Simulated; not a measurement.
# MgF2 (P4_2/mnm): Cl_F, q = +1

How does the lattice of MgF2 (P4_2/mnm) respond to Cl_F at charge +1, and which states lie at the filling edge? The model is a cell of 72 host atoms with 1 F taken out and 1 Cl put in.

Main program and level: unnamed code; plane-wave PAW DFT, PBEsol; relaxation and single points of a defect supercell at fixed charge in a uniform background.

### 1. Set-up

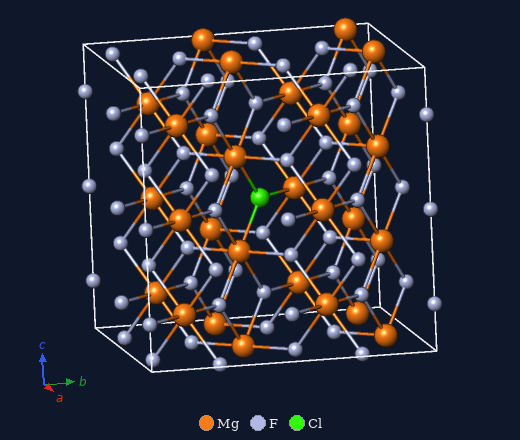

The cell as given, slightly off an axis (magnesium orange, fluorine light blue, chlorine green). Bonds to atoms that aren't drawn are left out. Some periodic images of atoms are drawn too.

The cell holds 72 atoms: 24 Mg, 47 F and 1 Cl. Cell: a = 9.279 Å, b = 9.279 Å, c = 9.191 Å, α = 90.0°, β = 90.0°, γ = 90.0°. It derives from MgF2 (space group P4_2/mnm). Nearest the centre at fractional (0.402, 0.598, 0.500): Cl28 at 0.00 Å, Mg25 at 1.99 Å, Mg62 at 2.00 Å, Mg68 at 2.00 Å, F48 at 2.58 Å, F29 at 2.82 Å, F15 at 2.82 Å, F35 at 2.82 Å. The cell carries charge +1.

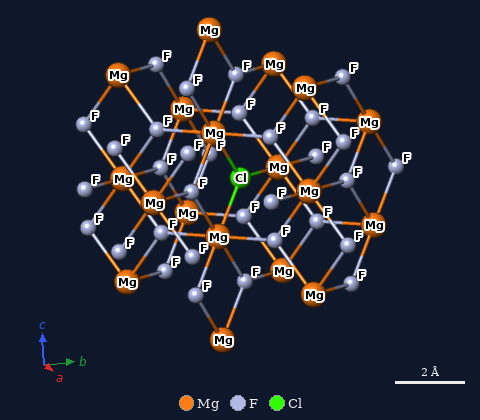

The atoms within 5 Å of the centre.

Known beforehand: the electronic dielectric constant, (2.03, 2.03, 2.06), and the static one, (5.73, 5.73, 4.84), from a response run on this crystal (DFPT, PBEsol) at that run's own cell.

The cell's shortest repeat is 9.2 Å.

The total moment is held at 1 μB.

### 2. Relaxation, PBEsol

Random displacements of about 0.05 Å break the site symmetry at the start, so that the relaxation can reach a distorted minimum if there is one. Forces are taken at one point at (¼, ¼, ¼). The cell holds 1 electron fewer than the neutral one, with a uniform background that keeps it neutral on the whole. The electron count is odd, so at least one spin is unpaired; this run locks the moment at 1 μB.

Contents of qp1_M1.relax/input.yaml:

```yaml
crystal:
  lattice:
    - [9.27873723, 0.0, 0.0]
    - [0.0, 9.27873723, 0.0]
    - [0.0, 0.0, 9.19092355]
  atoms:
    - { symbol: Mg, position: [0.25, 0.25, 0.16666667] }
    - { symbol: Mg, position: [0.0, 0.0, 0.0] }
    - { symbol: F, position: [0.34826869, 0.34826869, 0.0] }
    - { symbol: F, position: [0.40173131, 0.09826869, 0.16666667] }
    - { symbol: F, position: [0.15173131, 0.15173131, 0.0] }
    - { symbol: F, position: [0.09826869, 0.40173131, 0.16666667] }
    - { symbol: Mg, position: [0.25, 0.25, 0.5] }
    - { symbol: Mg, position: [0.0, 0.0, 0.33333333] }
    - { symbol: F, position: [0.34826869, 0.34826869, 0.33333333] }
    - { symbol: F, position: [0.40173131, 0.09826869, 0.5] }
    - { symbol: F, position: [0.15173131, 0.15173131, 0.33333333] }
    - { symbol: F, position: [0.09826869, 0.40173131, 0.5] }
    - { symbol: Mg, position: [0.25, 0.25, 0.83333333] }
    - { symbol: Mg, position: [0.0, 0.0, 0.66666667] }
    - { symbol: F, position: [0.34826869, 0.34826869, 0.66666667] }
    - { symbol: F, position: [0.40173131, 0.09826869, 0.83333333] }
    - { symbol: F, position: [0.15173131, 0.15173131, 0.66666667] }
    - { symbol: F, position: [0.09826869, 0.40173131, 0.83333333] }
    - { symbol: Mg, position: [0.25, 0.75, 0.16666667] }
    - { symbol: Mg, position: [0.0, 0.5, 0.0] }
    - { symbol: F, position: [0.34826869, 0.84826869, 0.0] }
    - { symbol: F, position: [0.40173131, 0.59826869, 0.16666667] }
    - { symbol: F, position: [0.15173131, 0.65173131, 0.0] }
    - { symbol: F, position: [0.09826869, 0.90173131, 0.16666667] }
    - { symbol: Mg, position: [0.25, 0.75, 0.5] }
    - { symbol: Mg, position: [0.0, 0.5, 0.33333333] }
    - { symbol: F, position: [0.34826869, 0.84826869, 0.33333333] }
    - { symbol: Cl, position: [0.40173131, 0.59826869, 0.5] }
    - { symbol: F, position: [0.15173131, 0.65173131, 0.33333333] }
    - { symbol: F, position: [0.09826869, 0.90173131, 0.5] }
    - { symbol: Mg, position: [0.25, 0.75, 0.83333333] }
    - { symbol: Mg, position: [0.0, 0.5, 0.66666667] }
    - { symbol: F, position: [0.34826869, 0.84826869, 0.66666667] }
    - { symbol: F, position: [0.40173131, 0.59826869, 0.83333333] }
    - { symbol: F, position: [0.15173131, 0.65173131, 0.66666667] }
    - { symbol: F, position: [0.09826869, 0.90173131, 0.83333333] }
    - { symbol: Mg, position: [0.75, 0.25, 0.16666667] }
    - { symbol: Mg, position: [0.5, 0.0, 0.0] }
    - { symbol: F, position: [0.84826869, 0.34826869, 0.0] }
    - { symbol: F, position: [0.90173131, 0.09826869, 0.16666667] }
    - { symbol: F, position: [0.65173131, 0.15173131, 0.0] }
    - { symbol: F, position: [0.59826869, 0.40173131, 0.16666667] }
    - { symbol: Mg, position: [0.75, 0.25, 0.5] }
    - { symbol: Mg, position: [0.5, 0.0, 0.33333333] }
    - { symbol: F, position: [0.84826869, 0.34826869, 0.33333333] }
    - { symbol: F, position: [0.90173131, 0.09826869, 0.5] }
    - { symbol: F, position: [0.65173131, 0.15173131, 0.33333333] }
    - { symbol: F, position: [0.59826869, 0.40173131, 0.5] }
    - { symbol: Mg, position: [0.75, 0.25, 0.83333333] }
    - { symbol: Mg, position: [0.5, 0.0, 0.66666667] }
    - { symbol: F, position: [0.84826869, 0.34826869, 0.66666667] }
    - { symbol: F, position: [0.90173131, 0.09826869, 0.83333333] }
    - { symbol: F, position: [0.65173131, 0.15173131, 0.66666667] }
    - { symbol: F, position: [0.59826869, 0.40173131, 0.83333333] }
    - { symbol: Mg, position: [0.75, 0.75, 0.16666667] }
    - { symbol: Mg, position: [0.5, 0.5, 0.0] }
    - { symbol: F, position: [0.84826869, 0.84826869, 0.0] }
    - { symbol: F, position: [0.90173131, 0.59826869, 0.16666667] }
    - { symbol: F, position: [0.65173131, 0.65173131, 0.0] }
    - { symbol: F, position: [0.59826869, 0.90173131, 0.16666667] }
    - { symbol: Mg, position: [0.75, 0.75, 0.5] }
    - { symbol: Mg, position: [0.5, 0.5, 0.33333333] }
    - { symbol: F, position: [0.84826869, 0.84826869, 0.33333333] }
    - { symbol: F, position: [0.90173131, 0.59826869, 0.5] }
    - { symbol: F, position: [0.65173131, 0.65173131, 0.33333333] }
    - { symbol: F, position: [0.59826869, 0.90173131, 0.5] }
    - { symbol: Mg, position: [0.75, 0.75, 0.83333333] }
    - { symbol: Mg, position: [0.5, 0.5, 0.66666667] }
    - { symbol: F, position: [0.84826869, 0.84826869, 0.66666667] }
    - { symbol: F, position: [0.90173131, 0.59826869, 0.83333333] }
    - { symbol: F, position: [0.65173131, 0.65173131, 0.66666667] }
    - { symbol: F, position: [0.59826869, 0.90173131, 0.83333333] }
  host:
    repeats: [2, 2, 3]
    atoms:
      - { symbol: Mg, position: [0.5, 0.5, 0.5] }
      - { symbol: Mg, position: [0.0, 0.0, 0.0] }
      - { symbol: F, position: [0.69653738, 0.69653738, 0.0] }
      - { symbol: F, position: [0.80346262, 0.19653738, 0.5] }
      - { symbol: F, position: [0.30346262, 0.30346262, 0.0] }
      - { symbol: F, position: [0.19653738, 0.80346262, 0.5] }
total_charge: 1
basis:
  ecutwfc: 420
  xc_grid: 2
hamiltonian:
  xc: pbesol
  pseudopotentials: { kind: paw, paw: { folder: soft_1 }, xc_functional: pbe }
kpoints:
  mp_grid: { grid: [1, 1, 1], shift: [0.25, 0.25, 0.25] }
magnetization:
  spin_polarized: true
  initial_magnetization: 1
  spin_locking: { lock_magnetization: hard }
scf:
  occupations: { method: fixed }
  max_iter: 60
output:
  forces: true
  charged_corrections:
    epsilon: [2.03, 2.03, 2.06]
    static_epsilon: [5.73, 5.73, 4.84]
    defect_position: [0.401731, 0.598269, 0.5]
relax:
  f_tol: 0.02
  max_steps: 80
  random_displacement: { amplitude: 0.05, seed: 8617 }
checkpoint:
  write: "../qp1_M1.relax.run"
  compress: false
  write_wavefunctions: true
  write_every: 100000
```

Run with:

```
$ dft run input.yaml --threads 4 --pin off --max-ram 7536MiB --backend cpu --events-out ev --progress --plain --runs-dir out
```

Numbers of over 12 decimals in the logs are rounded to 6 here.

The log of the run:

```text
[... repeated set-up lines and file paths are left out, and long positions are rounded to six places ...]
Engine: dft, aarch64-unknown-linux-gnu
Pseudopotentials: kind: paw
Pseudopotential: Mg, paw, valence charge 10, recommended cutoff 420 eV (normal), soft_1/Mg.paw
Pseudopotential: F, paw, valence charge 7, recommended cutoff 420 eV (normal), soft_1/F.paw
Pseudopotential: Cl, paw, valence charge 7, recommended cutoff 420 eV (normal), soft_1/Cl.paw
Functional definition: PBEsol
  exchange = pbesol_x
  correlation = pbesol_c
Crystal: 72 atoms, lattice volume = 791.292 Å³
Basis set: ecut = 420 eV, 15483 PW (Γ), exchange–correlation on 128×128×128 points (8 copies of the dense FFT grid, shifted against one another)
Bands: 360, of which v1, the nominal top of the filled ones, is band 288 counted from 1 (287 counted from 0)
Symmetry: 1 space group operations
k-points: 1
Non-local potential: Mg, projectors of the file, l = 0: 3, l = 1: 2, l = 2: 1
Non-local potential: F, projectors of the file, l = 0: 2, l = 1: 2, l = 2: 1
Non-local potential: Cl, projectors of the file, l = 0: 2, l = 1: 2, l = 2: 1
PAW form: soft (Blöchl's): semilocal exchange-correlation on the pseudo side does not see the compensation charge
PAW frozen core: Mg, regenerated for the run's functional, and the local potential with it (the file was generated under x = pbe(κ = 0.804, μ = 0.219515), c = pbe(β = 0.066725))
PAW frozen core: F, regenerated for the run's functional, and the local potential with it (the file was generated under x = pbe(κ = 0.804, μ = 0.219515), c = pbe(β = 0.066725))
PAW frozen core: Cl, regenerated for the run's functional, and the local potential with it (the file was generated under x = pbe(κ = 0.804, μ = 0.219515), c = pbe(β = 0.066725))
PAW one-centre angular grid: Mg, 110 points (default); XC on 64 Gauss nodes
PAW one-centre angular grid: F, 110 points (default); XC on 64 Gauss nodes
PAW one-centre angular grid: Cl, 110 points (default); XC on 64 Gauss nodes
Initial density: superposition of atomic densities (chi_scale 0.1, normalization cell, long waves kept (reshape's long-wave potential 0.43 eV rms))
Starting moments: Σ|m| = 1 μB on 72 of 72 sites
Initial wavefunctions: pseudopotential atomic-orbital guess
Functional: x = pbesol(κ = 0.804, μ = 0.123457), c = pbesol(β = 0.046)
SCF iter   1: F=—  HF=-84718.869489 eV  |F-HF|=—  |Δ(HF+E_count)|=         —  Δρ=6.17e-2 (↑5.81e-2 ↓6.17e-2)  dr2=8.10e1  dr2_m=2.64e-1  M=1.000 μB ∫|m|=1.051 μB  β_m=0.30  ethr=3.10e-3  ⟨swp⟩=7.0  Hψ=2166  notcnv=0  defer=134
preconditioner: auto → Resta (q_TF=auto, 2.587 Å⁻¹)  ε∞=3.0  [insulator: Δε(μ)=0.166 eV  Ē_g=18.071 eV  n_scr=250 (ndim 8)  ℏωp=25.8 eV  f_vac=0.003  ε∞_Penn≈3.0]
spin=Collinear: Resta preconditioning applied to the charge; magnetization (m = ρ↑ − ρ↓) channel mixes plain (no charge-response kernel on spin).
SCF iter   2: F=—  HF=-84700.363629 eV  |F-HF|=—  |Δ(HF+E_count)|=    1.85e1  Δρ=3.67e-2 (↑3.43e-2 ↓3.67e-2)  dr2=3.29e1  dr2_m=9.58e-2  M=1.000 μB ∫|m|=1.054 μB  β_m=0.49  ethr=3.10e-3  ⟨swp⟩=2.0  Hψ=1304  notcnv=0  defer=140
SCF iter   3: F=—  HF=-84692.299088 eV  |F-HF|=—  |Δ(HF+E_count)|=    8.06e0  Δρ=3.17e-2 (↑1.30e-2 ↓3.17e-2)  dr2=1.37e1  dr2_m=1.11e0  M=1.000 μB ∫|m|=1.151 μB  β_m=0.49  ethr=3.10e-3  ⟨swp⟩=3.0  Hψ=1309  notcnv=0  defer=139
SCF iter   4: F=—  HF=-84690.762328 eV  |F-HF|=—  |Δ(HF+E_count)|=    1.54e0  Δρ=1.56e-2 (↑7.22e-3 ↓1.56e-2)  dr2=3.84e0  dr2_m=2.82e-1  M=1.000 μB ∫|m|=1.135 μB  β_m=0.50  ethr=2.39e-3  ⟨swp⟩=2.0  Hψ=1157  notcnv=0  defer=139
SCF iter   5: F=—  HF=-84690.247554 eV  |F-HF|=—  |Δ(HF+E_count)|=   5.15e-1  Δρ=1.00e-2 (↑4.10e-3 ↓1.00e-2)  dr2=1.43e0  dr2_m=1.22e-1  M=1.000 μB ∫|m|=1.097 μB  β_m=0.47  ethr=6.67e-4  ⟨swp⟩=2.0  Hψ=1156  notcnv=0  defer=139
SCF iter   6: F=—  HF=-84690.079875 eV  |F-HF|=—  |Δ(HF+E_count)|=   1.68e-1  Δρ=7.27e-3 (↑2.17e-3 ↓7.27e-3)  dr2=7.03e-1  dr2_m=9.10e-2  M=1.000 μB ∫|m|=1.101 μB  β_m=0.48  ethr=2.49e-4  ⟨swp⟩=3.0  Hψ=883  notcnv=0  defer=140
SCF iter   7: F=—  HF=-84690.029533 eV  |F-HF|=—  |Δ(HF+E_count)|=   5.03e-2  Δρ=3.35e-3 (↑1.04e-3 ↓3.35e-3)  dr2=1.22e-1  dr2_m=2.04e-2  M=1.000 μB ∫|m|=1.083 μB  β_m=0.59  ethr=1.22e-4  ⟨swp⟩=2.0  Hψ=772  notcnv=0  defer=141
SCF iter   8: F=—  HF=-84690.030975 eV  |F-HF|=—  |Δ(HF+E_count)|=   1.44e-3  Δρ=2.17e-3 (↑1.06e-3 ↓2.17e-3)  dr2=6.43e-2  dr2_m=4.98e-3  M=1.000 μB ∫|m|=1.082 μB  β_m=0.51  ethr=2.12e-5  ⟨swp⟩=3.0  Hψ=899  notcnv=0  defer=141
SCF iter   9: F=—  HF=-84690.025931 eV  |F-HF|=—  |Δ(HF+E_count)|=   5.04e-3  Δρ=8.22e-4 (↑2.99e-4 ↓8.22e-4)  dr2=8.07e-3  dr2_m=9.91e-4  M=1.000 μB ∫|m|=1.081 μB  β_m=0.54  ethr=1.12e-5  ⟨swp⟩=3.0  Hψ=1043  notcnv=0  defer=141
SCF iter  10: F=—  HF=-84690.028212 eV  |F-HF|=—  |Δ(HF+E_count)|=   2.28e-3  Δρ=4.10e-4 (↑1.94e-4 ↓4.10e-4)  dr2=2.19e-3  dr2_m=1.72e-4  M=1.000 μB ∫|m|=1.081 μB  β_m=0.52  ethr=1.40e-6  ⟨swp⟩=2.0  Hψ=1017  notcnv=0  defer=141
SCF iter  11: F=—  HF=-84690.028419 eV  |F-HF|=—  |Δ(HF+E_count)|=   2.07e-4  Δρ=2.80e-4 (↑7.89e-5 ↓2.80e-4)  dr2=8.21e-4  dr2_m=1.44e-4  M=1.000 μB ∫|m|=1.082 μB  β_m=0.57  ethr=3.80e-7  ⟨swp⟩=2.0  Hψ=899  notcnv=0  defer=141
[...]
relax step   1: F+E_penalty+E_count = -84690.02854077 eV  Δ(F+E_penalty+E_count) = +0.000e0 eV  max|allowed force component| = 4.490e0 eV/Å  Δτ_max = 0.0000 Å  (16 SCF iters, dr2 threshold 1.00e-5 eV, accepted)
[...]
relax step   2: F+E_penalty+E_count = -84692.12807332 eV  Δ(F+E_penalty+E_count) = -2.100e0 eV  max|allowed force component| = 2.019e0 eV/Å  Δτ_max = 0.1965 Å  (12 SCF iters, dr2 threshold 1.00e-4 eV, accepted)
relax step   3: F+E_penalty+E_count = -84693.19153918 eV  Δ(F+E_penalty+E_count) = -1.063e0 eV  max|allowed force component| = 2.627e-1 eV/Å  Δτ_max = 0.2000 Å  (8 SCF iters, dr2 threshold 1.00e-4 eV, accepted)
relax step   4: F+E_penalty+E_count = -84693.21767054 eV  Δ(F+E_penalty+E_count) = -2.613e-2 eV  max|allowed force component| = 4.707e-2 eV/Å  Δτ_max = 0.0316 Å  (7 SCF iters, dr2 threshold 4.31e-6 eV, accepted)
[...]
relax step   5: F+E_penalty+E_count = -84693.21936183 eV  Δ(F+E_penalty+E_count) = -1.691e-3 eV  max|allowed force component| = 1.894e-2 eV/Å  Δτ_max = 0.0108 Å  (8 SCF iters, accepted)
NSCF: frozen V_eff on 1 k-points
the band table was solved once a step of the walk had ended and its energy, with any forces and stress, was formed, with the checks that follow a solve (3013 applications of the Hamiltonian). They found nothing against the state; [...]
SCF converged after 8 iterations
Stability checked in part: among states of this total moment the steps that led to this state did not find it unstable. No probe was made; neither looks for a lower state of another moment (fixed_total_moment; see scf.lower_state_search)
Magnetization: 1.0000 μB (288.0000 up, 287.0000 down)
Absolute magnetization: 1.0779 μB (∫|ρ↑−ρ↓|, with the PAW one-centre terms)
Spin contamination: 0.0014 ħ² per cell (⟨S²⟩ above its minimum at these occupations)
Per-site moments (μB) at R_I (Å): [(6.298952649448507e-5, 0.819797), (-2.97625000805157e-5, 0.820435), (0.000930803, 0.819460), [... 69 left out ...]
Free energy (F): -84693.219362 eV
Harris-Foulkes:  -84693.219362 eV  (|F-HF|=1.79e-9)
Internal energy: -84693.219362 eV  (E = F + TS)
E sigma→0 (E₀):  -84693.219362 eV
Fermi energy:    2.308261 (↑ 2.305601, ↓ 2.308261) eV
--- Per-component energies (eV) ---
  E_band       = -9781.928787
  E_kinetic    = 11197.723616
  E_local      = -65982.635248  (includes V_loc(G=0)·N_el)
  E_nonlocal   = 8830.965256
  E_hartree    = 23091.910792
  E_xc         = -4331.731438
  E_vxc        = -5573.761869  (∫ρ·V_xc dr)
  E_paw        = -16915.465184  (= ΣΔE_a)
  E_vpaw       = -4438.069684  (= ΣTr[D̂ρ^β])
  E_aug_tail   = 0.029640  (compensation charges beyond the density's cutoff)
  E_ewald      = -40587.502730
  E_core_change = 3.485933  (= ΣΔE_core)
  E_smearing   = -0.000000  (= −TS)
  E_closure    = -0.000000  (closes the sum)
  E_deformation_potential = 12.995979  (in the stress; not in F)
  Σ components = -84693.219362   (vs F -84693.219362, Δ=0.00e0)
--- Forces (eV/Å), atoms counted from 1 ---
  atom   1  Mg     0.00748723    -0.00029454    -0.01303620
  atom   2  Mg    -0.00326183    -0.00812000    -0.00333296
  [... 12 atoms left out ...]
  atom  15  F     -0.00285537    -0.00116372    -0.00554309
  [... 9 atoms left out ...]
  atom  25  Mg    -0.00380141     0.00020242     0.00126868
  [... 2 atoms left out ...]
  atom  28  Cl     0.01159169    -0.00848196     0.00310792
  atom  29  F     -0.00519032    -0.00143740     0.00002008
  [... 3 atoms left out ...]
  atom  33  F     -0.00147994     0.00948749    -0.00328559
  [... 1 atom left out ...]
  atom  35  F     -0.00353174    -0.00200281    -0.00189709
  [... 12 atoms left out ...]
  atom  48  F      0.00416047    -0.00506896    -0.00095443
  [... 13 atoms left out ...]
  atom  62  Mg    -0.00610106     0.00672023    -0.01097312
  [... 5 atoms left out ...]
  atom  68  Mg    -0.00400739     0.00738106     0.01227339
  [... 2 atoms left out ...]
  atom  71  F      0.00155806    -0.00140282    -0.00707953
  [... 1 atom left out ...]
  max |Σ_I F_I| component: 2.78e-5 eV/Å
--- Charged-cell corrections in eV (Makov–Payne, q = +1.000 e, ε = [5.730, 5.730, 4.840]) ---
  F (periodic)     = -84693.219362  (uncorrected; the corrections below are reported, never added to it)
  E_corr1          = +0.406973  (monopole, q²α_M/2ε̄L, of the cell on which ε is isotropic)
  F Makov-Payne    = -84692.812389  (F + E_corr1; no measured alignment; for a localised charge, not one spread in a band: unchecked)
  no potential alignment in this run, which stands beside a crystal: run the host's input off dft write-host-input, and read the two finished runs by dft place-levels (neither reads a slab, a wire or a sheet, whose cell leaves a vacuum)
--- Band table (eV) ---
  k-point 0 ↑: bands = ["-68.3785", "-68.3774", "-68.3325", "-68.0891", [... 352 left out ...] "17.9108", "17.9709", "18.0088", "18.0251"]
  k-point 0 ↓: bands = ["-68.3793", "-68.3781", "-68.3335", "-68.0892", [... 352 left out ...] "17.9178", "17.9767", "18.0128", "18.0321"]
--- Relaxed structure (5 steps of the walk, 5 accepted, 0 SCFs on fresh bases) ---
  F+E_penalty+E_count = -84693.21936183 eV   max|allowed force component| = 1.894e-2 eV/Å
  atoms:
    - { symbol: Mg, position: [0.249050, 0.249991, 0.165486] }
    - { symbol: Mg, position: [0.004586, -0.004209, 6.029811493143108e-5] }
    [... 12 atoms left out ...]
    - { symbol: F, position: [0.354728, 0.346627, 0.665306] }
    [... 9 atoms left out ...]
    - { symbol: Mg, position: [0.219099, 0.781111, 0.500068] }
    [... 2 atoms left out ...]
    - { symbol: Cl, position: [0.394219, 0.605610, 0.499915] }
    - { symbol: F, position: [0.144363, 0.660210, 0.335932] }
    [... 3 atoms left out ...]
    - { symbol: F, position: [0.340226, 0.855541, 0.664162] }
    [... 1 atom left out ...]
    - { symbol: F, position: [0.144886, 0.659721, 0.664051] }
    [... 12 atoms left out ...]
    - { symbol: F, position: [0.603004, 0.397458, 0.500040] }
    [... 13 atoms left out ...]
    - { symbol: Mg, position: [0.521796, 0.478010, 0.317041] }
    [... 5 atoms left out ...]
    - { symbol: Mg, position: [0.522322, 0.478679, 0.682962] }
    [... 2 atoms left out ...]
    - { symbol: F, position: [0.654394, 0.645769, 0.665889] }
    [... 1 atom left out ...]
```

It took 3 min on 4 threads of Arm Neoverse V1, shared host; peak memory 3.1 GiB.

Step by step:

| step | energy less that of the first step (eV) | largest force component (eV/Å) |
| --- | --- | --- |
| 1 | 0.0000 | 4.4899 |
| 2 | -2.0995 | 2.0190 |
| 3 | -3.1630 | 0.2627 |
| 4 | -3.1891 | 0.0471 |
| 5 | -3.1908 | 0.0189 |

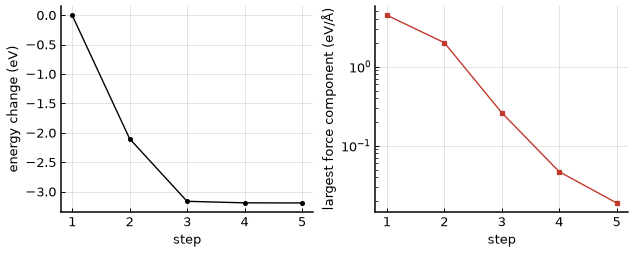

Energy and largest force along the relaxation.

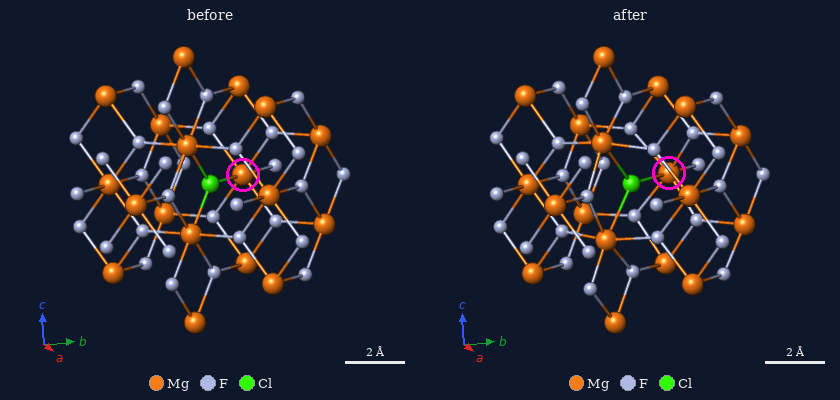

Before and after: the atoms that start within 5 Å of the centre. Mg25, which moves most, is ringed if it is among them.

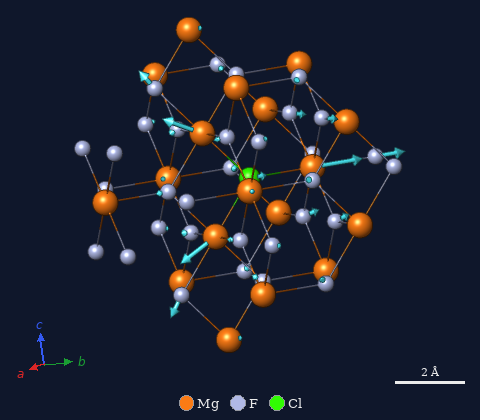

Displacements in the relaxation from the typed sites near the centre, exaggerated, the mean shift taken out; the longest in the cell stands for 0.41 Å.

The atoms that moved most (Å, from the sites as typed, ahead of the random displacement, the mean shift of all atoms taken out):

| atom | dx | dy | dz | length |
| --- | --- | --- | --- | --- |
| Mg25 | -0.287 | 0.286 | 0.000 | 0.405 |
| Mg62 | 0.202 | -0.206 | -0.150 | 0.326 |
| Mg68 | 0.207 | -0.200 | 0.149 | 0.324 |
| F30 | -0.166 | 0.167 | 0.000 | 0.235 |
| F42 | 0.071 | -0.070 | -0.141 | 0.172 |
| F54 | 0.070 | -0.070 | 0.140 | 0.171 |
| Mg14 | -0.069 | 0.072 | 0.037 | 0.106 |
| Mg8 | -0.071 | 0.070 | -0.037 | 0.106 |

The largest force component ends at 0.0189 eV/Å, within the tolerance of 0.02 eV/Å. The energy fell by 3.19 eV, counted from the randomly displaced start.

Neighbours of Cl28 at the end:

| atom | distance (Å) |
| --- | --- |
| Mg25 | 2.300 |
| Mg62 | 2.372 |
| Mg68 | 2.373 |
| F48 | 2.736 |
| F27 | 2.805 |
| F35 | 2.807 |
| F29 | 2.811 |
| F33 | 2.812 |
| F15 | 2.867 |
| F65 | 2.871 |

(Part 1 of 2 ends here.)

[Logs are printed without paths, hosts, clocks, repeated set-up lines and the standing remarks that a program may print on its own settings, such as how far it seeks lower states.]

[Hosts, paths, dates, database ids (printed as entryN), source tags and the programs' standing remarks are cut or masked in the printed files.]

[A defect's name tells the site on which it was built; relaxed atoms can leave that site.]

[For some hosts the program warned that the k-mesh of the response run may be too coarse for force constants and the static dielectric constant; such warnings are not shown here.]
